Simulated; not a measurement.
# Al2O3: a line through a two-coordinate scan

Aim: follow the energy of Al2O3 (P-6m2, No. 187; 5 atoms in the cell) along one coordinate, amplitude of mode 1 (21i cm⁻¹), with the other held at normal strain along x = −2.33 %.

Computed with an electronic-structure code (DFT PBE+D3(BJ), scalar-relativistic, plane waves, PAW, unless a step's input says otherwise).

11 further runs of the same task are left out: 11 set aside as unsound or not needed.

## (1) Starting point

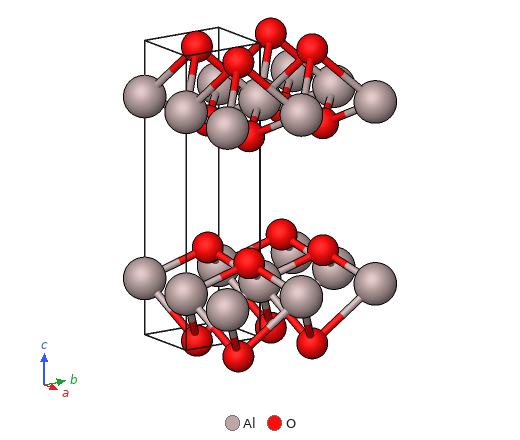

Start, viewed slightly off an axis; aluminium light grey, oxygen red. 2×2×1 cells are drawn. Atoms on the faces are drawn again on the opposite ones.

As a file:

```
CELL_PARAMETERS angstrom
2.86725 0.00000 0.00000
-1.43362 2.48311 0.00000
0.00000 0.00000 7.29577
ATOMIC_POSITIONS crystal
Al 0.00000 0.00000 0.19076
Al 0.00000 0.00000 0.80924
O 0.33333 0.66667 0.28412
O 0.66667 0.33333 0.00000
O 0.33333 0.66667 0.71588
```

It goes back to an entry of the Materials Project, which need not be the stable form.

This cell was relaxed beforehand with the same method: volume 10.39 Å³/atom, gap on the mesh 4.58 eV.

## (2) What is varied

The energy is mapped over a normal mode and a strain (zone-centre modes of the cell shown) (x along [1 0 0], y along [1 2 0], z along [0 0 1] of the conventional cell).

First coordinate, amplitude of mode 1 (21i cm⁻¹), largest displacement in the unstrained cell: 11 values from −0.234 Å. Second coordinate, normal strain along x: 7 values from −7.00 %.

Nothing else is relaxed (the pattern is fixed in fractional coordinates). Energies count from the relaxed high-symmetry cell. Points are written as (first, second).

The modes come from a phonon run on the reference cell, made beforehand.

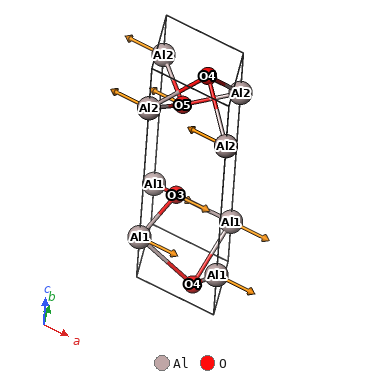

The reference structure; orange arrows give the pattern of the mode.

Displacement patterns for an amplitude of 1 (Å):

```
atom      x1     y1     z1
 Al1   1.000  0.000  0.000
 Al2  -1.000  0.000  0.000
  O3   0.916  0.000  0.000
  O4   0.000  0.000  0.000
  O5  -0.916  0.000  0.000
```

## (3) The run at (−0.234 Å, −2.33 %)

input.yaml reads:

```yaml
crystal:
  lattice:
    - [2.800439145, 0.0, 0.0]
    - [-1.4002195725, 2.4831078543, 0.0]
    - [0.0, 0.0, 7.295768275]
  atoms:
    - { symbol: Al, position: [-0.0816114146, 0.0, 0.1907631348] }
    - { symbol: Al, position: [0.0816114146, 0.0, 0.8092368652] }
    - { symbol: O, position: [0.2586040934, 0.6666666667, 0.2841164479] }
    - { symbol: O, position: [0.6666666667, 0.3333333333, 0.0] }
    - { symbol: O, position: [0.4080625733, 0.6666666667, 0.7158835521] }
basis:
  ecutwfc: 520.0
kpoints:
  mp_grid: { grid: [9, 9, 4] }
hamiltonian:
  xc: pbe
  dispersion: d3bj
scf:
  occupations: { method: gaussian, width: 0.05 }
output:
  forces: true
  stress: true
  eigenvalues: true
```

The run is started by

```console
$ dft run input.yaml --threads 1 --pin off --max-ram 2048MiB --backend cpu --events-out ev --progress --plain --runs-dir out
```

The log of the run (excerpt; [...] marks lines left out):

```text
Warning: RAYON_NUM_THREADS=1 ignored (pool sized by the plan → 1); use --threads N
[...]
Pseudopotentials: kind: paw
Pseudopotential: Al, paw, valence charge 3, recommended cutoff 420 eV (normal), Al.paw
Pseudopotential: O, paw, valence charge 6, recommended cutoff 420 eV (normal), O.paw
Functional definition: PBE
[...]
Crystal: 5 atoms, lattice volume = 50.733 Å³
Basis set: ecut = 520 eV, 1379 PW (Γ), exchange–correlation on 48×48×120 points (8 copies of the dense FFT grid, shifted against one another)
Bands: 17, of which v1, the nominal top of the filled ones, is band 12 counted from 1 (11 counted from 0)
Symmetry: 2 space group operations
Space group: C2 (ITA 5), of the structure as read, at distance tolerance 3.7e-5 Å
k-points: 95 of 324 (time reversal used)
[...]
SCF iter   1: F=—  HF=-2784.690662 eV  |F-HF|=—  |Δ(HF+E_count)|=         —  Δρ=3.19e-3  dr2=8.57e-3  ethr=1.77e-3  ⟨swp⟩=6.5  Hψ=10148  notcnv=0
[...]
SCF iter   7: F=-2784.689737 eV  HF=-2784.689737 eV  |F-HF|=5.87e-9  |Δ(HF+E_count)|=   1.99e-7  Δρ=5.02e-6  dr2=4.11e-9  ethr=4.17e-10  ⟨swp⟩=6.1  Hψ=7380  notcnv=0
[...]
SCF converged after 7 iterations
Free energy (F): -2784.689737 eV
[...]
E sigma→0 (E₀):  -2784.689737 eV
Fermi energy:    7.727121 eV
[...]
--- Forces (eV/Å), atoms counted from 1 ---
  atom   1  Al     0.16509679     0.31377104    -0.19643834
  atom   2  Al    -0.16509679     0.31377104     0.19643834
  atom   3  O     -0.05910371    -0.18175341     0.35426521
  atom   4  O     -0.00000000    -0.26403446     0.00000000
  atom   5  O      0.05910371    -0.18175341    -0.35426521
[...]
--- Stress (GPa, compression-positive) ---
       13.647518       0.000000       1.127288
        0.000000       4.200747       0.000000
        1.127281       0.000000       2.456989
  P = ⅓ Tr σ = 6.7684 GPa (67.684 kbar)
--- Band table (eV; the first three rows and the last of 95) ---
  k-point 0: bands = ["-13.8691", "-12.7223", "-11.5842", "-0.0518", "2.5586", "3.5508", "3.6820", "3.8831", "3.9640", "4.5396", "4.6455", "5.1513", "10.1783", "13.1896", "13.9137", "17.1861"]
[...]
```

Wall time 8.9 s (1 thread of Arm Neoverse V2, shared host); peak memory 0.39 GiB.

That is 0.062 eV from the zero.

## (4) The run at (−0.187 Å, −2.33 %)

input.yaml reads:

```yaml
crystal:
  lattice:
    - [2.800439145, 0.0, 0.0]
    - [-1.4002195725, 2.4831078543, 0.0]
    - [0.0, 0.0, 7.295768275]
  atoms:
    - { symbol: Al, position: [-0.0652891316, 0.0, 0.1907631348] }
    - { symbol: Al, position: [0.0652891316, 0.0, 0.8092368652] }
    - { symbol: O, position: [0.2735499414, 0.6666666667, 0.2841164479] }
    - { symbol: O, position: [0.6666666667, 0.3333333333, 0.0] }
    - { symbol: O, position: [0.3931167253, 0.6666666667, 0.7158835521] }
basis:
  ecutwfc: 520.0
kpoints:
  mp_grid: { grid: [9, 9, 4] }
hamiltonian:
  xc: pbe
  dispersion: d3bj
scf:
  occupations: { method: gaussian, width: 0.05 }
output:
  forces: true
  stress: true
  eigenvalues: true
```

The run is started by

```console
$ dft run input.yaml --threads 1 --pin off --max-ram 2048MiB --backend cpu --events-out ev --progress --plain --runs-dir out
```

The log of the run (excerpt; [...] marks lines left out):

```text
Warning: RAYON_NUM_THREADS=1 ignored (pool sized by the plan → 1); use --threads N
[...]
[... 4 set-up lines as earlier in the session ...]
[...]
Crystal: 5 atoms, lattice volume = 50.733 Å³
Basis set: ecut = 520 eV, 1379 PW (Γ), exchange–correlation on 48×48×120 points (8 copies of the dense FFT grid, shifted against one another)
Bands: 17, of which v1, the nominal top of the filled ones, is band 12 counted from 1 (11 counted from 0)
[... 2 set-up lines as earlier in the session ...]
k-points: 95 of 324 (time reversal used)
[...]
SCF iter   1: F=—  HF=-2784.699178 eV  |F-HF|=—  |Δ(HF+E_count)|=         —  Δρ=3.22e-3  dr2=9.27e-3  ethr=1.77e-3  ⟨swp⟩=6.4  Hψ=10104  notcnv=0
[...]
SCF converged after 7 iterations
Free energy (F): -2784.698049 eV
[...]
E sigma→0 (E₀):  -2784.698049 eV
Fermi energy:    7.731726 eV
[...]
--- Forces (eV/Å), atoms counted from 1 ---
  atom   1  Al     0.11479458     0.32824000    -0.22545266
  atom   2  Al    -0.11479458     0.32824000     0.22545266
  atom   3  O     -0.04592527    -0.20159259     0.33004761
  atom   4  O     -0.00000000    -0.25329320     0.00000000
  atom   5  O      0.04592527    -0.20159259    -0.33004761
[...]
--- Stress (GPa, compression-positive) ---
       12.962722       0.000000       0.785484
        0.000000       3.915656       0.000000
        0.785478       0.000000       1.991072
  P = ⅓ Tr σ = 6.2898 GPa (62.898 kbar)
--- Band table (eV; the first three rows and the last of 95) ---
  k-point 0: bands = ["-13.8617", "-12.7176", "-11.5797", "-0.0361", "2.5611", "3.5592", "3.6932", "3.8740", "3.9707", "4.5415", "4.6495", "5.1530", "10.1837", "13.1695", "13.9464", "17.1910"]
[...]
```

Wall time 8.8 s (1 thread of Arm Neoverse V2, shared host); peak memory 0.38 GiB.

That is 0.054 eV from the zero.

## (5) Grid point (−0.094 Å, −2.33 %)

input.yaml reads:

```yaml
crystal:
  lattice:
    - [2.800439145, 0.0, 0.0]
    - [-1.4002195725, 2.4831078543, 0.0]
    - [0.0, 0.0, 7.295768275]
  atoms:
    - { symbol: Al, position: [-0.0326445658, 0.0, 0.1907631348] }
    - { symbol: Al, position: [0.0326445658, 0.0, 0.8092368652] }
    - { symbol: O, position: [0.3034416374, 0.6666666667, 0.2841164479] }
    - { symbol: O, position: [0.6666666667, 0.3333333333, 0.0] }
    - { symbol: O, position: [0.3632250293, 0.6666666667, 0.7158835521] }
basis:
  ecutwfc: 520.0
kpoints:
  mp_grid: { grid: [9, 9, 4] }
hamiltonian:
  xc: pbe
  dispersion: d3bj
scf:
  occupations: { method: gaussian, width: 0.05 }
output:
  forces: true
  stress: true
  eigenvalues: true
```

The run is started by

```console
$ dft run input.yaml --threads 1 --pin off --max-ram 2048MiB --backend cpu --events-out ev --progress --plain --runs-dir out
```

The log of the run (excerpt; [...] marks lines left out):

```text
Warning: RAYON_NUM_THREADS=1 ignored (pool sized by the plan → 1); use --threads N
[...]
[... 4 set-up lines as earlier in the session ...]
[...]
Crystal: 5 atoms, lattice volume = 50.733 Å³
Basis set: ecut = 520 eV, 1379 PW (Γ), exchange–correlation on 48×48×120 points (8 copies of the dense FFT grid, shifted against one another)
Bands: 17, of which v1, the nominal top of the filled ones, is band 12 counted from 1 (11 counted from 0)
[... 2 set-up lines as earlier in the session ...]
k-points: 95 of 324 (time reversal used)
[...]
SCF iter   1: F=—  HF=-2784.708074 eV  |F-HF|=—  |Δ(HF+E_count)|=         —  Δρ=3.27e-3  dr2=1.05e-2  ethr=1.77e-3  ⟨swp⟩=6.5  Hψ=10067  notcnv=0
[...]
SCF converged after 7 iterations
Free energy (F): -2784.706494 eV
[...]
E sigma→0 (E₀):  -2784.706494 eV
Fermi energy:    7.737976 eV
[...]
--- Forces (eV/Å), atoms counted from 1 ---
  atom   1  Al     0.04534212     0.34664088    -0.25932945
  atom   2  Al    -0.04534212     0.34664088     0.25932945
  atom   3  O     -0.02209783    -0.22859279     0.29747383
  atom   4  O     -0.00000000    -0.23609401     0.00000000
  atom   5  O      0.02209783    -0.22859279    -0.29747383
[...]
--- Stress (GPa, compression-positive) ---
       11.999051       0.000000       0.310212
        0.000000       3.543167       0.000000
        0.310209       0.000000       1.416643
  P = ⅓ Tr σ = 5.6530 GPa (56.530 kbar)
--- Band table (eV; the first three rows and the last of 95) ---
  k-point 0: bands = ["-13.8516", "-12.7110", "-11.5736", "-0.0146", "2.5641", "3.5707", "3.7105", "3.8592", "3.9804", "4.5443", "4.6555", "5.1554", "10.1910", "13.1422", "13.9907", "17.1982"]
[...]
```

Wall time 8.6 s (1 thread of Arm Neoverse V2, shared host); peak memory 0.38 GiB.

Energy on the map's scale: 0.045 eV.

## (6) The run at (−0.047 Å, −2.33 %)

input.yaml reads:

```yaml
crystal:
  lattice:
    - [2.800439145, 0.0, 0.0]
    - [-1.4002195725, 2.4831078543, 0.0]
    - [0.0, 0.0, 7.295768275]
  atoms:
    - { symbol: Al, position: [-0.0163222829, 0.0, 0.1907631348] }
    - { symbol: Al, position: [0.0163222829, 0.0, 0.8092368652] }
    - { symbol: O, position: [0.3183874853, 0.6666666667, 0.2841164479] }
    - { symbol: O, position: [0.6666666667, 0.3333333333, 0.0] }
    - { symbol: O, position: [0.3482791813, 0.6666666667, 0.7158835521] }
basis:
  ecutwfc: 520.0
kpoints:
  mp_grid: { grid: [9, 9, 4] }
hamiltonian:
  xc: pbe
  dispersion: d3bj
scf:
  occupations: { method: gaussian, width: 0.05 }
output:
  forces: true
  stress: true
  eigenvalues: true
```

The run is started by

```console
$ dft run input.yaml --threads 1 --pin off --max-ram 2048MiB --backend cpu --events-out ev --progress --plain --runs-dir out
```

The log of the run (excerpt; [...] marks lines left out):

```text
Warning: RAYON_NUM_THREADS=1 ignored (pool sized by the plan → 1); use --threads N
[...]
[... 4 set-up lines as earlier in the session ...]
[...]
Crystal: 5 atoms, lattice volume = 50.733 Å³
Basis set: ecut = 520 eV, 1379 PW (Γ), exchange–correlation on 48×48×120 points (8 copies of the dense FFT grid, shifted against one another)
Bands: 17, of which v1, the nominal top of the filled ones, is band 12 counted from 1 (11 counted from 0)
[... 2 set-up lines as earlier in the session ...]
k-points: 95 of 324 (time reversal used)
[...]
SCF iter   1: F=—  HF=-2784.709776 eV  |F-HF|=—  |Δ(HF+E_count)|=         —  Δρ=3.28e-3  dr2=1.08e-2  ethr=1.77e-3  ⟨swp⟩=6.4  Hψ=10029  notcnv=0
[...]
SCF converged after 7 iterations
Free energy (F): -2784.708115 eV
[...]
E sigma→0 (E₀):  -2784.708115 eV
Fermi energy:    7.739591 eV
[...]
--- Forces (eV/Å), atoms counted from 1 ---
  atom   1  Al     0.02111508     0.35108169    -0.26691647
  atom   2  Al    -0.02111508     0.35108169     0.26691647
  atom   3  O     -0.01094436    -0.23544200     0.28928127
  atom   4  O     -0.00000000    -0.23127697     0.00000000
  atom   5  O      0.01094436    -0.23544200    -0.28928127
[...]
--- Stress (GPa, compression-positive) ---
       11.748743       0.000000       0.144333
        0.000000       3.451464       0.000000
        0.144331       0.000000       1.281649
  P = ⅓ Tr σ = 5.4940 GPa (54.940 kbar)
--- Band table (eV; the first three rows and the last of 95) ---
  k-point 0: bands = ["-13.8491", "-12.7094", "-11.5721", "-0.0090", "2.5648", "3.5736", "3.7154", "3.8549", "3.9830", "4.5450", "4.6572", "5.1560", "10.1928", "13.1353", "14.0018", "17.2002"]
[...]
```

Run time: 8.6 s. Hardware: 1 thread of Arm Neoverse V2, shared host; peak memory 0.38 GiB.

That is 0.044 eV from the zero.

## (7) Grid point (0.000 Å, −2.33 %)

input.yaml reads:

```yaml
crystal:
  lattice:
    - [2.800439145, 0.0, 0.0]
    - [-1.4002195725, 2.4831078543, 0.0]
    - [0.0, 0.0, 7.295768275]
  atoms:
    - { symbol: Al, position: [0.0, 0.0, 0.1907631348] }
    - { symbol: Al, position: [0.0, 0.0, 0.8092368652] }
    - { symbol: O, position: [0.3333333333, 0.6666666667, 0.2841164479] }
    - { symbol: O, position: [0.6666666667, 0.3333333333, 0.0] }
    - { symbol: O, position: [0.3333333333, 0.6666666667, 0.7158835521] }
basis:
  ecutwfc: 520.0
kpoints:
  mp_grid: { grid: [9, 9, 4] }
hamiltonian:
  xc: pbe
  dispersion: d3bj
scf:
  occupations: { method: gaussian, width: 0.05 }
output:
  forces: true
  stress: true
  eigenvalues: true
```

The run is started by

```console
$ dft run input.yaml --threads 1 --pin off --max-ram 2048MiB --backend cpu --events-out ev --progress --plain --runs-dir out
```

The log of the run (excerpt; [...] marks lines left out):

```text
Warning: RAYON_NUM_THREADS=1 ignored (pool sized by the plan → 1); use --threads N
[...]
[... 4 set-up lines as earlier in the session ...]
[...]
Crystal: 5 atoms, lattice volume = 50.733 Å³
Basis set: ecut = 520 eV, 1379 PW (Γ), exchange–correlation on 48×48×120 points (8 copies of the dense FFT grid, shifted against one another)
Bands: 17, of which v1, the nominal top of the filled ones, is band 12 counted from 1 (11 counted from 0)
Symmetry: 4 space group operations
Space group: Amm2 (ITA 38), of the structure as read, at distance tolerance 3.7e-5 Å
k-points: 75 of 324 (time reversal used)
[...]
SCF converged after 7 iterations
Free energy (F): -2784.708611 eV
[...]
E sigma→0 (E₀):  -2784.708611 eV
Fermi energy:    7.740142 eV
[...]
--- Forces (eV/Å), atoms counted from 1 ---
  atom   1  Al     0.00000000     0.35254796    -0.26936705
  atom   2  Al     0.00000000     0.35254796     0.26936705
  atom   3  O      0.00000000    -0.23773404     0.28654681
  atom   4  O     -0.00000000    -0.22962543     0.00000000
  atom   5  O      0.00000000    -0.23773404    -0.28654681
[...]
--- Stress (GPa, compression-positive) ---
       11.664452       0.000000       0.000000
        0.000000       3.421028       0.000000
        0.000000       0.000000       1.237432
  P = ⅓ Tr σ = 5.4410 GPa (54.410 kbar)
--- Band table (eV; the first three rows and the last of 75) ---
  k-point 0: bands = ["-13.8482", "-12.7088", "-11.5716", "-0.0072", "2.5650", "3.5746", "3.7171", "3.8533", "3.9839", "4.5453", "4.6577", "5.1563", "10.1934", "13.1330", "14.0056", "17.2008"]
[...]
```

Run time: 7 s. Hardware: 1 thread of Arm Neoverse V2, shared host; peak memory 0.36 GiB.

That is 0.043 eV from the zero.

## (8) Results

```
amplitude of mode 1 (21i cm⁻¹), largest displacement in the unstrained cell (Å)  step  energy (eV)  slope (eV per Å)  pressure (GPa)  band gap on the k-mesh (eV)  largest force on an atom (eV/Å)
                                                                         −0.234     3        0.062             −0.22            6.77                        4.903                            0.405
                                                                         −0.187     4        0.054             −0.14            6.29                        4.905                            0.414
                                                                         −0.140     –        0.048             −0.09            5.92                        4.906                            0.426
                                                                         −0.094     5        0.045             −0.05            5.65                        4.907                            0.435
                                                                         −0.047     6        0.044             −0.02            5.49                        4.907                            0.442
                                                                          0.000     7        0.043              0.00            5.44                        4.907                            0.444
                                                                          0.047     –        0.044              0.02            5.49                        4.907                            0.442
                                                                          0.094     –        0.045              0.05            5.65                        4.907                            0.435
                                                                          0.140     –        0.048              0.09            5.92                        4.906                            0.426
                                                                          0.187     –        0.054              0.14            6.29                        4.905                            0.414
                                                                          0.234     –        0.062              0.22            6.77                        4.903                            0.405
```

Energies count from the relaxed high-symmetry cell. Rows without a step come from runs not printed here or follow by symmetry. Slopes come from the forces (and the stress, where the cell changes), not from differences of energies.

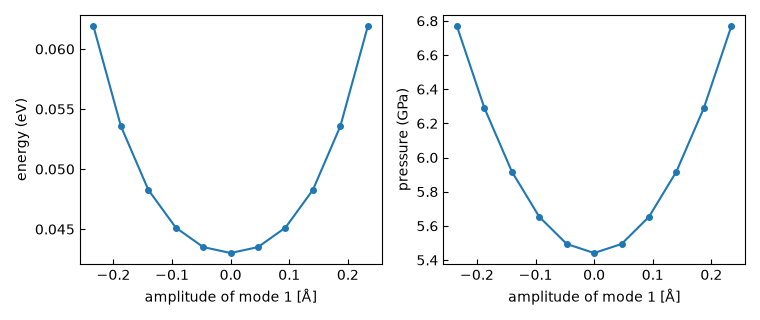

Energy and pressure along the line.

What this shows: The lowest point of the line is at 0.000 Å, 0.043 eV from the zero. A fit to energies and slopes at the lowest point and its two neighbours puts the minimum at 0.0000 Å, with a curvature of about 0.44 eV per Å². The highest point computed, at −0.234 Å, lies 0.019 eV above the lowest. This is one cut through a surface in two coordinates; the map's lowest point lies off it. The reference is no minimum along the unstable mode, and wells on the map were not tested along the other modes.

These are semilocal Kohn-Sham gaps, which aren't the measured quantity. Such gaps usually fall short of the measured ones.
